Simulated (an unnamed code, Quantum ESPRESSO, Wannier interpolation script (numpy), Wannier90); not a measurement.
# ZrN in the unnamed code and in Quantum ESPRESSO with Wannier90, part 2 of 2

Aim: run one cell of ZrN through two programs and see how far the Hall conductivities agree.

unnamed code, and Quantum ESPRESSO with Wannier90; PBE, plane waves, spinors with spin–orbit coupling; Wannier interpolation.

So far. Step 4 (Berry-phase sums): On the meshes from coarse to fine the spin Hall component z:xy at 300 K reads -70, -100 and -85 (hbar/e) S/cm. The last step changes it by about 19 %, so the sum is not converged. Step 5 (SCF on spinors, Quantum ESPRESSO): The run, held to time reversal, converged; its Fermi energy lies at 17.62 eV on this program's zero.

The database entry behind the starting cell differs from later determinations by our own check (an axis about 0.5 % long against later determinations), so it need not match the best structure at ambient conditions.

## Step 9: Berry-phase sums

Level of this step: Wannier interpolation of PBE plane-wave DFT on spinors with spin-orbit coupling, PseudoDojo norm-conserving fully relativistic potentials; rigid bands, intrinsic parts (Wannier interpolation script (numpy)).

The same sums are made on Wannier90's model.

A script takes Wannier90's subspace and gauge as they are, with no iterations of its own, and reads the exact spin matrices. Pairs of states closer than 0.02 eV are damped in the spin and orbital sums (the key broadening serves the optics alone). Meshes are rounded to multiples of the Wannier mesh, and the results are averaged over the point group, which imposes its zeros and equalities. 

The input, berry.in:

```
seed = w
model = wannier90
reduce_mesh = true
fermi_energy = 17.62029
temperature = 300
threads = 2
electrons = 9
meshes = 35 35 35  80 80 80  120 120 120
outer_window = 1.19 40.02
frozen_window = 1.19 20.3
broadening = 0.1
```

Launch:

```bash
python berry.py berry.in
```

Output:

```text
Wannier interpolation of Berry-phase quantities

 bands 32, functions 20, k-points 125 (5 5 5), neighbours 8
 states in the outer window: 26 to 30; frozen: 10 to 18
 subspace: Omega_I = 22.4813 A^2 [...]; least singular value of the projections 1.68e-01; [...]; share on the trial orbitals 0.9787
 total spread 26.2882 A^2
   n      centre (A)                     spread (A^2)
   1    2.3000    2.3000    2.3000     2.8443
   2    2.3000    2.3000    2.3000     2.8443
   3    2.3000    2.3000    2.3000     1.0601
   4    2.3000    2.3000    2.3000     1.0601
   5    2.3000    2.3000    2.3000     1.6409
   6    2.3000    2.3000    2.3000     1.6409
[...]
sums are averaged over 96 operations of the point group (48 with time reversal)
 Fermi level of the model for 9 electrons at 300 K: 17.6182 eV (-2 meV from the typed one)
 model ready after 4 s

 anomalous Hall conductivity at the Fermi level (S/cm)
   mesh            T = 0: yz          zx          xy    |  T: yz          zx          xy       seconds   points summed
   35   35   35          0.0         0.0         0.0  |         0.0         0.0         0.0      15.4     42875
   80   80   80          0.0         0.0         0.0  |         0.0         0.0         0.0       6.7     18125
  120  120  120          0.0         0.0         0.0  |         0.0         0.0         0.0      18.5     51625
 mesh 35 35 35: spin Hall z:xy x:yz y:zx     -71.8     -71.8     -71.8; orbital     693.6     693.6     693.6; Nernst   0.000   0.000   0.000
 mesh 80 80 80: spin Hall z:xy x:yz y:zx    -109.0    -109.0    -109.0; orbital     736.0     736.0     736.0; Nernst   0.000   0.000   0.000
 mesh 120 120 120: spin Hall z:xy x:yz y:zx     -89.5     -89.5     -89.5; orbital     710.6     710.6     710.6; Nernst   0.000   0.000   0.000
 largest part removed by the averaging on the shifted mesh 35 35 35 (noise of model and mesh): ahc 0, shc 22, ohc 193

 at the Fermi level, T = 300 K: states below 9.000, density of states 0.664 /eV a cell
[...]
plasma energies xx yy zz (eV):    8.714    8.714    8.714
[...]
spin Hall conductivity ((hbar/e) S/cm); rows current, columns field
   x         0.0        0.0        0.0
             0.0        0.0      -89.5
             0.0       89.5        0.0
   y         0.0        0.0       89.5
             0.0        0.0        0.0
           -89.5        0.0        0.0
   z         0.0      -89.5        0.0
            89.5        0.0        0.0
             0.0        0.0        0.0
 orbital (atom-centred) Hall conductivity ((hbar/e) S/cm); rows current, columns field
   x         0.0        0.0        0.0
             0.0        0.0      710.6
             0.0     -710.6        0.0
   y         0.0        0.0     -710.6
             0.0        0.0        0.0
           710.6        0.0        0.0
   z         0.0      710.6        0.0
          -710.6        0.0        0.0
             0.0        0.0        0.0
[...]
done after 45 s
```

The job ended after 45 s (2 threads of Arm Neoverse V2, shared host; peak memory 0.23 GiB; 89 s of CPU time).

The model follows the run's bands within 1.5 eV of the Fermi energy to 34 meV r.m.s. and 108 meV at worst, inside the 50 and 400 meV that were set as limits.

On the meshes from coarse to fine the spin Hall component z:xy at 300 K reads -72, -109 and -90 (hbar/e) S/cm. The last step changes it by about 22 %, so the sum is not converged.

## Step 10: The two chains compared

Potentials: PAW in the unnamed code, norm-conserving in Quantum ESPRESSO. Cutoffs 420 and 966 eV, self-consistent meshes 8×8×8 and 8×8×8, smearing 0.05 and 0.05 eV.

| quantity | unnamed code | Quantum ESPRESSO |
| --- | --- | --- |
| spin Hall conductivity ((hbar/e) S/cm) | -85 | -90 |
| miss along the path near the Fermi energy, r.m.s. (eV) | 0.03339 | 0.0341 |

The runs together, line z:xy. Table of spin Hall conductivity, z:xy by shift of the Fermi energy, zero at the neutral filling; values in (hbar/e) S/cm:

| shift of the Fermi energy (eV) | unnamed code | Quantum ESPRESSO |
| --- | --- | --- |
| -1.4 | -12.5 | -10.9 |
| -1.2 | -12 | -10.4 |
| -1.0 | -11.8 | -10.3 |
| -0.8 | -12 | -10.5 |
| -0.6 | -12.5 | -11 |
| -0.4 | -1 | 2.1 |
| -0.2 | -12.3 | -7.9 |
| 0.0 | -84.7 | -89.5 |
| 0.2 | -106 | -108 |
| 0.4 | -101 | -100 |
| 0.6 | -93.9 | -90.9 |
| 0.8 | -77 | -74.2 |
| 1.0 | -55.3 | -53.8 |
| 1.2 | -82.3 | -74.3 |
| 1.4 | -87.4 | -80.2 |

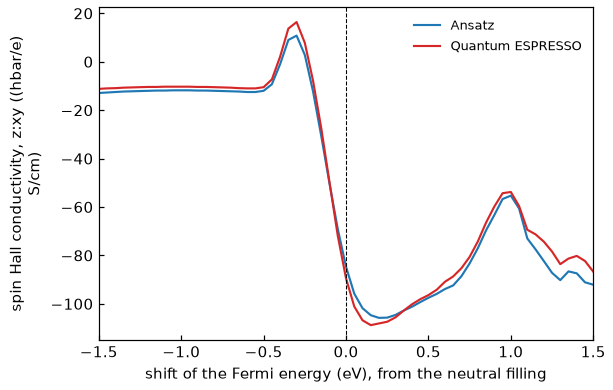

Spin Hall conductivity, z:xy against shift of the Fermi energy.

## Step 11: What came out

```yaml
spin_hall_conductivity_dft: -85 (hbar/e) S/cm
spin_hall_conductivity_quantum_espresso: -90 (hbar/e) S/cm
```

**Reading.** The spin Hall conductivities, -85 and -90, differ by 5.6 % of the larger, which lies inside the last mesh step of the sums (20), so no difference between the programs is shown. In doubt for the unnamed code: the spin Hall value (not converged in the mesh). In doubt for Quantum ESPRESSO: the spin Hall value (not converged in the mesh). Over the scan the two curves (z:xy) lie furthest apart at a shift of 1.25 eV (-87.2 against -78.4), which is 8.1 % of the larger curve's peak. Both models are summed by one script on like meshes, so this tests the states and the Wannier functions, not the sum. The spin operators differ too: projected for the unnamed code, exact for Quantum ESPRESSO. postw90, at 0 K, on coarse meshes and at the typed Fermi energy, gives a spin Hall component z:xy of -45.8 on 25×25×25; sums at 0 K on such meshes scatter, so these are rough checks. The orbital Hall values in the logs, 616 and 711, use the same shells but different trial orbitals. Only the intrinsic part is computed; wherever there are carriers, scattering adds side-jump and skew parts of either sign.

[Logs and program files are shortened in this print: banners, set-up blocks, solver, clock and traceback lines can be left out without a mark of their own.]

[Logs are printed without paths, hosts, clocks, repeated set-up lines and the standing remarks that a program may print on its own settings, such as how far it seeks lower states.]

[Hosts, paths, dates, database ids (printed as entryN), source tags and the programs' standing remarks are cut or masked in the printed files.]

[Where a cell is said to come from a database of computed structures, the database is the Materials Project.]

[Lattice constants of own cells that a recipe calls measured were typed without a cited source.]

[This study's Quantum ESPRESSO runs used version 7.5.]
